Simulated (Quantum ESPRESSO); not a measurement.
# Band extrema and thermoelectric coefficients of PbS (Galena), part 3 of 4

How do electrons and holes move in PbS (Galena)? Find the band edges, their curvature and the transport coefficients against doping.

Quantum ESPRESSO 7.5; DFT PBE, scalar-relativistic, plane waves, PseudoDojo norm-conserving pseudopotentials, table sr-pbe-0.4.1-standard.

So far, gap on the ground-state mesh (eV): step 2 (a first look on a coarse mesh) 0.371; step 3 (ground state) 0.369.

The database entry behind the starting cell differs from later determinations by our own check (about 0.1 % short), so it need not match the best structure at ambient conditions.

### Step 4. Bands over the whole zone

Transport needs the bands over the whole zone. They are solved at fixed density on 20×20×20 points, with empty bands.

nscf.in reads:

```
&CONTROL
  verbosity = 'high'
  calculation = 'nscf'
  prefix      = 'x'
  outdir      = './tmp'
  pseudo_dir  = './pseudo'
/
&SYSTEM
  nbnd = 18
  ibrav       = 0
  nat         = 2
  ntyp        = 2
  ecutwfc     = 62.0
  occupations = 'fixed'
/
&ELECTRONS
  diago_full_acc = .true.
  diago_thr_init = 1.0d-9
  conv_thr         = 1.0d-12
  mixing_beta      = 0.7
  electron_maxstep = 100
/
ATOMIC_SPECIES
 Pb    207.2000  Pb.upf
 S      32.0600  S.upf
CELL_PARAMETERS angstrom
     0.000000000    2.965750000    2.965750000
     2.965750000    0.000000000    2.965750000
     2.965750000    2.965750000    0.000000000
ATOMIC_POSITIONS crystal
 Pb     0.000000000   0.000000000   0.000000000
 S      0.500000000   0.500000000   0.500000000
K_POINTS automatic
 20 20 20 0 0 0
```

Command:

```console
> OMP_NUM_THREADS=1 mpirun -n 4 pw.x -nk 4 -in nscf.in > nscf.out
```

Log:

```text
[banner, memory and clock lines left out]
Program PWSCF v.7.5

     Atomic positions and unit cell read from directory:
     ./tmp/x.save/

     Message from routine setup:
     using ibrav=0 with symmetry is DISCOURAGED, use correct ibrav instead

     G-vector sticks info

     bravais-lattice index     =            0
     lattice parameter (alat)  =       7.9259  a.u.
     unit-cell volume          =     352.0710 (a.u.)^3
     number of atoms/cell      =            2
     number of atomic types    =            2
     number of electrons       =        20.00
     number of Kohn-Sham states=           18
     kinetic-energy cutoff     =      62.0000  Ry
     charge density cutoff     =     248.0000  Ry
     Exchange-correlation= PBE
                           (   1   4   3   4   0   0   0)

     celldm(1)=   7.925897  celldm(2)=   0.000000  celldm(3)=   0.000000
     celldm(4)=   0.000000  celldm(5)=   0.000000  celldm(6)=   0.000000

     crystal axes: (cart. coord. in units of alat)
               a(1) = (   0.000000   0.707107   0.707107 )
               a(2) = (   0.707107   0.000000   0.707107 )
               a(3) = (   0.707107   0.707107   0.000000 )

     reciprocal axes: (cart. coord. in units 2 pi/alat)
               b(1) = ( -0.707107  0.707107  0.707107 )
               b(2) = (  0.707107 -0.707107  0.707107 )
               b(3) = (  0.707107  0.707107 -0.707107 )

     PseudoPot. # 1 for Pb read from file:
     ./pseudo/Pb.upf
     Pseudo is Norm-conserving + core correction, Zval = 14.0
     Using radial grid of 1678 points,  6 beta functions with:
                l(1) =   0
                l(2) =   0
                l(3) =   1
                l(4) =   1
                l(5) =   2
                l(6) =   2

     PseudoPot. # 2 for S  read from file:
     ./pseudo/S.upf
     Pseudo is Norm-conserving + core correction, Zval =  6.0
     Using radial grid of 1146 points,  6 beta functions with:
                l(1) =   0
                l(2) =   0
                l(3) =   1
                l(4) =   1
                l(5) =   2
                l(6) =   2

     atomic species   valence    mass     pseudopotential
     Pb               14.00   207.20000     Pb( 1.00)
     S                 6.00    32.06000     S ( 1.00)

     48 Sym. Ops., with inversion, found

   Cartesian axes

     site n.     atom                  positions (alat units)
         1        Pb     tau(   1) = (   0.0000000   0.0000000   0.0000000  )
         2        S      tau(   2) = (   0.7071068   0.7071068   0.7071068  )

   Crystallographic axes

     site n.     atom                  positions (cryst. coord.)
         1        Pb     tau(   1) = (  0.0000000  0.0000000  0.0000000  )
         2        S      tau(   2) = (  0.5000000  0.5000000  0.5000000  )

     number of k points=   256
                       cart. coord. in units 2pi/alat
        k(    1) = (   0.0000000   0.0000000   0.0000000), wk =   0.0002500
        k(    2) = (   0.0353553   0.0353553  -0.0353553), wk =   0.0020000
        k(    3) = (   0.0707107   0.0707107  -0.0707107), wk =   0.0020000
        k(    4) = (   0.1060660   0.1060660  -0.1060660), wk =   0.0020000
        k(    5) = (   0.1414214   0.1414214  -0.1414214), wk =   0.0020000
        k(    6) = (   0.1767767   0.1767767  -0.1767767), wk =   0.0020000
        [...]

                       cryst. coord.
        k(    1) = (   0.0000000   0.0000000   0.0000000), wk =   0.0002500
        k(    2) = (  -0.0000000  -0.0000000   0.0500000), wk =   0.0020000
        k(    3) = (  -0.0000000  -0.0000000   0.1000000), wk =   0.0020000
        k(    4) = (   0.0000000   0.0000000   0.1500000), wk =   0.0020000
        k(    5) = (  -0.0000000  -0.0000000   0.2000000), wk =   0.0020000
        k(    6) = (   0.0000000   0.0000000   0.2500000), wk =   0.0020000
        [...]

     Dense  grid:    23289 G-vectors     FFT dimensions: (  40,  40,  40)

     Dynamical RAM for                 wfc:       0.80 MB

     Dynamical RAM for     wfc (w. buffer):       0.80 MB

     Dynamical RAM for           str. fact:       0.71 MB

     Dynamical RAM for           local pot:       0.00 MB

     Dynamical RAM for          nlocal pot:       1.59 MB

     Dynamical RAM for                qrad:       2.53 MB

     Dynamical RAM for          rho,v,vnew:       2.53 MB

     Dynamical RAM for           G-vectors:       1.51 MB

     Dynamical RAM for          h,s,v(r/c):       0.06 MB

     Dynamical RAM for          <psi|beta>:       0.01 MB

     Dynamical RAM for                 psi:       1.59 MB

     Dynamical RAM for                hpsi:       1.59 MB

     Dynamical RAM for      wfcinit/wfcrot:       1.60 MB

     The potential is recalculated from file :
     ./tmp/x.save/charge-density

     Starting wfcs are   13 randomized atomic wfcs +    5 random wfcs

     Band Structure Calculation
     Davidson diagonalization with overlap

     Computing kpt #:     1  of    64 on this pool

     Computing kpt #:     2  of    64 on this pool

     Computing kpt #:     3  of    64 on this pool

     Computing kpt #:     4  of    64 on this pool

     Computing kpt #:     5  of    64 on this pool

     Computing kpt #:     6  of    64 on this pool

     Computing kpt #:     7  of    64 on this pool

     Computing kpt #:     8  of    64 on this pool

     Computing kpt #:     9  of    64 on this pool

     Computing kpt #:    10  of    64 on this pool

     Computing kpt #:    11  of    64 on this pool

     Computing kpt #:    12  of    64 on this pool

     Computing kpt #:    13  of    64 on this pool

     Computing kpt #:    14  of    64 on this pool

     Computing kpt #:    15  of    64 on this pool

     Computing kpt #:    16  of    64 on this pool

[...]
Computing kpt #:    57  of    64 on this pool

     Computing kpt #:    58  of    64 on this pool

     Computing kpt #:    59  of    64 on this pool

     Computing kpt #:    60  of    64 on this pool

     Computing kpt #:    61  of    64 on this pool

     Computing kpt #:    62  of    64 on this pool

     Computing kpt #:    63  of    64 on this pool

     Computing kpt #:    64  of    64 on this pool

     ethr =  1.00E-09,  avg # of iterations = 31.2

     End of band structure calculation

          k = 0.0000 0.0000 0.0000 (  2891 PWs)   bands (ev):

    -8.0994  -8.0994  -8.0994  -8.0812  -8.0812  -4.8873   2.6678   6.5463
     6.5463   6.5463  13.9177  13.9177  13.9177  15.4188  15.4188  15.4188
    17.4854  17.7717

          k = 0.0354 0.0354-0.0354 (  2876 PWs)   bands (ev):

    -8.0992  -8.0986  -8.0986  -8.0816  -8.0816  -4.8657   2.5884   6.5529
     6.5529   6.6070  13.6400  13.7564  13.7564  15.4355  15.4917  15.4917
    17.7196  17.9546

          k = 0.0707 0.0707-0.0707 (  2861 PWs)   bands (ev):

    -8.0989  -8.0969  -8.0969  -8.0822  -8.0822  -4.8016   2.3675   6.5725
     6.5725   6.7725  13.0364  13.3669  13.3669  15.4170  15.6725  15.6725
    18.2982  18.4455

          k = 0.1061 0.1061-0.1061 (  2872 PWs)   bands (ev):

    -8.0984  -8.0961  -8.0961  -8.0814  -8.0814  -4.6970   2.0439   6.6048
     6.6048   7.0054  12.3532  12.8854  12.8854  15.3947  15.9277  15.9277
    19.0270  19.1382

     [... levels at further points cut ...]
          k =-0.7071 0.3536 0.0000 (  2936 PWs)   bands (ev):

    -8.1921  -8.0829  -8.0829  -8.0798  -8.0384  -3.1739   0.7592   4.2839
     4.2839   7.6847  10.8927  13.3858  13.3858  16.8737  16.8737  20.6633
    20.8132  21.4910

     highest occupied, lowest unoccupied level (ev):     8.7074    9.0765

     XML data file, pseudopotentials, collected wavefunctions
```

Elapsed: 27 s, on 4 MPI ranks of Arm Neoverse V2, shared host; peak memory 0.08 GiB; 1.8 min of CPU time.

This step gave:

```yaml
gap_on_the_band_mesh: 0.3691 eV
```

### Step 5. Effective masses

Central differences along 13 directions give the curvature at each extremum. Two step lengths are used, which the caption names.

bands.in, as its differences from nscf.in of step 4:

```diff
@@ -2,3 +2,3 @@
   verbosity = 'high'
-  calculation = 'nscf'
+  calculation = 'bands'
   prefix      = 'x'
@@ -32,3 +32,12 @@
  S      0.500000000   0.500000000   0.500000000
-K_POINTS automatic
- 20 20 20 0 0 0
+K_POINTS crystal
+ 106
+   0.000000000  0.000000000 -0.500000000 1
+   0.000000000  0.018880551 -0.481119449 1
+   0.018880551  0.000000000 -0.481119449 1
+   0.018880551  0.018880551 -0.500000000 1
+   0.013350566  0.013350566 -0.473298869 1
+  -0.013350566  0.013350566 -0.500000000 1
+   0.013350566  0.026701131 -0.486649434 1
+  -0.013350566  0.000000000 -0.486649434 1
+      [... 98 more points cut here ...]
```

Command:

```console
> OMP_NUM_THREADS=1 mpirun -n 4 pw.x -nk 4 -in bands.in > bands.out
```

Log:

```text
[banner, memory and clock lines left out]
Program PWSCF v.7.5

     Atomic positions and unit cell read from directory:
     ./tmp/x.save/

     Message from routine setup:
     using ibrav=0 with symmetry is DISCOURAGED, use correct ibrav instead

     G-vector sticks info

     bravais-lattice index     =            0
     lattice parameter (alat)  =       7.9259  a.u.
     unit-cell volume          =     352.0710 (a.u.)^3
     number of atoms/cell      =            2
     number of atomic types    =            2
     number of electrons       =        20.00
     number of Kohn-Sham states=           18
     kinetic-energy cutoff     =      62.0000  Ry
     charge density cutoff     =     248.0000  Ry
     Exchange-correlation= PBE
                           (   1   4   3   4   0   0   0)

     celldm(1)=   7.925897  celldm(2)=   0.000000  celldm(3)=   0.000000
     celldm(4)=   0.000000  celldm(5)=   0.000000  celldm(6)=   0.000000

     crystal axes: (cart. coord. in units of alat)
               a(1) = (   0.000000   0.707107   0.707107 )
               a(2) = (   0.707107   0.000000   0.707107 )
               a(3) = (   0.707107   0.707107   0.000000 )

     reciprocal axes: (cart. coord. in units 2 pi/alat)
               b(1) = ( -0.707107  0.707107  0.707107 )
               b(2) = (  0.707107 -0.707107  0.707107 )
               b(3) = (  0.707107  0.707107 -0.707107 )

     PseudoPot. # 1 for Pb read from file:
     ./pseudo/Pb.upf
     Pseudo is Norm-conserving + core correction, Zval = 14.0
     Using radial grid of 1678 points,  6 beta functions with:
                l(1) =   0
                l(2) =   0
                l(3) =   1
                l(4) =   1
                l(5) =   2
                l(6) =   2

     PseudoPot. # 2 for S  read from file:
     ./pseudo/S.upf
     Pseudo is Norm-conserving + core correction, Zval =  6.0
     Using radial grid of 1146 points,  6 beta functions with:
                l(1) =   0
                l(2) =   0
                l(3) =   1
                l(4) =   1
                l(5) =   2
                l(6) =   2

     atomic species   valence    mass     pseudopotential
     Pb               14.00   207.20000     Pb( 1.00)
     S                 6.00    32.06000     S ( 1.00)

     48 Sym. Ops., with inversion, found

   Cartesian axes

     site n.     atom                  positions (alat units)
         1        Pb     tau(   1) = (   0.0000000   0.0000000   0.0000000  )
         2        S      tau(   2) = (   0.7071068   0.7071068   0.7071068  )

   Crystallographic axes

     site n.     atom                  positions (cryst. coord.)
         1        Pb     tau(   1) = (  0.0000000  0.0000000  0.0000000  )
         2        S      tau(   2) = (  0.5000000  0.5000000  0.5000000  )

     number of k points=   106
                       cart. coord. in units 2pi/alat
        k(    1) = (  -0.3535534  -0.3535534   0.3535534), wk =   0.0188679
        k(    2) = (  -0.3268523  -0.3535534   0.3535534), wk =   0.0188679
        k(    3) = (  -0.3535534  -0.3268523   0.3535534), wk =   0.0188679
        k(    4) = (  -0.3535534  -0.3535534   0.3802545), wk =   0.0188679
        k(    5) = (  -0.3346728  -0.3346728   0.3535534), wk =   0.0188679
        k(    6) = (  -0.3346728  -0.3724339   0.3535534), wk =   0.0188679
        [...]

                       cryst. coord.
        k(    1) = (  -0.0000000  -0.0000000  -0.5000000), wk =   0.0188679
        k(    2) = (  -0.0000000   0.0188806  -0.4811194), wk =   0.0188679
        k(    3) = (   0.0188806  -0.0000000  -0.4811194), wk =   0.0188679
        k(    4) = (   0.0188806   0.0188806  -0.5000000), wk =   0.0188679
        k(    5) = (   0.0133506   0.0133506  -0.4732989), wk =   0.0188679
        k(    6) = (  -0.0133506   0.0133506  -0.5000000), wk =   0.0188679
        [...]

     Dense  grid:    23289 G-vectors     FFT dimensions: (  40,  40,  40)

     Dynamical RAM for                 wfc:       0.80 MB

     Dynamical RAM for     wfc (w. buffer):       0.80 MB

     Dynamical RAM for           str. fact:       0.71 MB

     Dynamical RAM for           local pot:       0.00 MB

     Dynamical RAM for          nlocal pot:       1.59 MB

     Dynamical RAM for                qrad:       2.53 MB

     Dynamical RAM for          rho,v,vnew:       2.53 MB

     Dynamical RAM for           G-vectors:       1.51 MB

     Dynamical RAM for          h,s,v(r/c):       0.06 MB

     Dynamical RAM for          <psi|beta>:       0.01 MB

     Dynamical RAM for                 psi:       1.59 MB

     Dynamical RAM for                hpsi:       1.59 MB

     Dynamical RAM for      wfcinit/wfcrot:       1.60 MB

     The potential is recalculated from file :
     ./tmp/x.save/charge-density

     Starting wfcs are   13 randomized atomic wfcs +    5 random wfcs

     Band Structure Calculation
     Davidson diagonalization with overlap

     Computing kpt #:     1  of    27 on this pool

     Computing kpt #:     2  of    27 on this pool

     Computing kpt #:     3  of    27 on this pool

     Computing kpt #:     4  of    27 on this pool

     Computing kpt #:     5  of    27 on this pool

     Computing kpt #:     6  of    27 on this pool

     Computing kpt #:     7  of    27 on this pool

     Computing kpt #:     8  of    27 on this pool

     Computing kpt #:     9  of    27 on this pool

     Computing kpt #:    10  of    27 on this pool

     Computing kpt #:    11  of    27 on this pool

     Computing kpt #:    12  of    27 on this pool

     Computing kpt #:    13  of    27 on this pool

     Computing kpt #:    14  of    27 on this pool

     Computing kpt #:    15  of    27 on this pool

     Computing kpt #:    16  of    27 on this pool

[...]
Computing kpt #:    20  of    27 on this pool

     Computing kpt #:    21  of    27 on this pool

     Computing kpt #:    22  of    27 on this pool

     Computing kpt #:    23  of    27 on this pool

     Computing kpt #:    24  of    27 on this pool

     Computing kpt #:    25  of    27 on this pool

     Computing kpt #:    26  of    27 on this pool

     Computing kpt #:    27  of    27 on this pool

     ethr =  1.00E-09,  avg # of iterations = 41.9

     End of band structure calculation

          k =-0.3536-0.3536 0.3536 (  2914 PWs)   bands (ev):

    -8.1157  -8.1157  -8.0963  -8.0498  -8.0498  -3.6455  -0.1414   6.9300
     6.9300   8.7074   9.0765  10.6677  10.6677  17.3789  18.8526  18.8526
    19.2837  21.2567

          k =-0.3269-0.3536 0.3536 (  2907 PWs)   bands (ev):

    -8.1159  -8.1155  -8.0962  -8.0500  -8.0500  -3.6465  -0.1335   6.8957
     6.9282   8.6633   9.1149  10.6739  10.7200  17.3480  18.8066  18.8773
    19.2791  21.2824

          k =-0.3536-0.3269 0.3536 (  2907 PWs)   bands (ev):

    -8.1159  -8.1155  -8.0962  -8.0500  -8.0500  -3.6465  -0.1335   6.8957
     6.9282   8.6633   9.1149  10.6739  10.7200  17.3480  18.8066  18.8773
    19.2791  21.2824

          k =-0.3536-0.3536 0.3803 (  2907 PWs)   bands (ev):

    -8.1159  -8.1155  -8.0962  -8.0500  -8.0500  -3.6465  -0.1335   6.8957
     6.9282   8.6633   9.1149  10.6739  10.7200  17.3480  18.8066  18.8773
    19.2791  21.2824

     [... levels at further points cut ...]
          k =-0.3227-0.3844 0.3227 (  2904 PWs)   bands (ev):

    -8.1173  -8.1145  -8.0957  -8.0515  -8.0497  -3.6386  -0.1190   6.8034
     6.8790   8.5266   9.2250  10.7467  10.8563  17.2758  18.8375  18.8705
    19.2113  21.2602

     XML data file, pseudopotentials, collected wavefunctions
```

It took 14 s on 4 MPI ranks; peak memory 0.08 GiB; 54 s of CPU time.

Numbers from this step:

```yaml
gap: 0.3691 eV
least_direct_gap_at_the_extrema: 0.3691 eV
```

Principal masses from central differences at 0.008 and 0.03 1/Å; none where several bands meet, where no mass tensor could be fitted or where the gap at the point is too small for a parabola; 0.04 and 0.08 1/Å away from Γ, extrapolated to zero step, since the plane-wave count jumps with k. Band extrema:

| band | point | k1 | k2 | k3 | valleys in the zone | degeneracy | E - E_VBM (eV) | direct gap there (eV) | m1 (m_e) | m2 (m_e) | m3 (m_e) | DOS mass of one valley (m_e) | conductivity mass (m_e) | non-parabolicity (1/eV) |
| --- | --- | --- | --- | --- | --- | --- | --- | --- | --- | --- | --- | --- | --- | --- |
| conduction | L | 0 | 0 | 0.5 | 4 | 1 | 0.3691 | 0.3691 | 0.126 | 0.157 | 0.157 | 0.146 | 0.145 | - |
| valence | L | 0 | 0 | 0.5 | 4 | 1 | 0 | 0.3691 | 0.119 | 0.119 | 0.146 | 0.127 | 0.127 | 1.2 |

Cartesian directions of the cell. Directional masses, by row:

| band | point | branch from the edge | offset from the edge (eV) | m along 100 (m_e) | m along 010 (m_e) | m along 001 (m_e) | m along 110 (m_e) | m along 101 (m_e) | m along 011 (m_e) | m along 111 (m_e) |
| --- | --- | --- | --- | --- | --- | --- | --- | --- | --- | --- |
| conduction | L | 1 | 0 | 0.149 | 0.149 | 0.149 | 0.135 | 0.156 | 0.156 | 0.152 |
| valence | L | 1 | 0 | 0.129 | 0.129 | 0.129 | 0.136 | 0.118 | 0.118 | 0.12 |

The band alignment (eV, zero at the valence-band maximum):

|  | energy (eV) |
| --- | --- |
| conduction L | 0.37 |
| valence L | 0.00 |

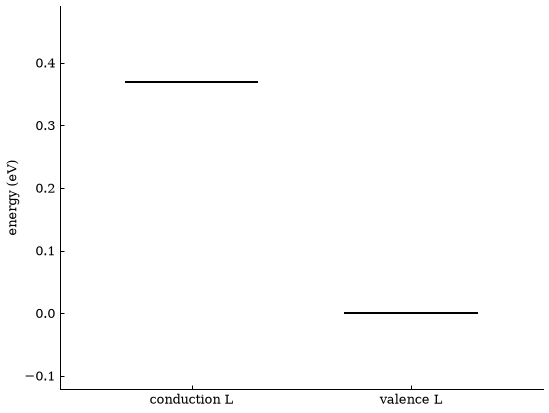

Band alignment.

The refined gap is 0.369 eV, within a few meV of the value on the ground-state mesh. Spin–orbit coupling is left out, and with these heavy atoms it can move the edges and change the masses.

(Continued in part 4 of 4.)

[Launcher and loader lines and one remark on files are left out of these logs.]

[Logs are printed without paths, hosts, clocks, repeated set-up lines and the standing remarks that a program may print on its own settings, such as how far it seeks lower states.]

[Hosts, paths, dates, database ids (printed as entryN), source tags and the programs' standing remarks are cut or masked in the printed files.]
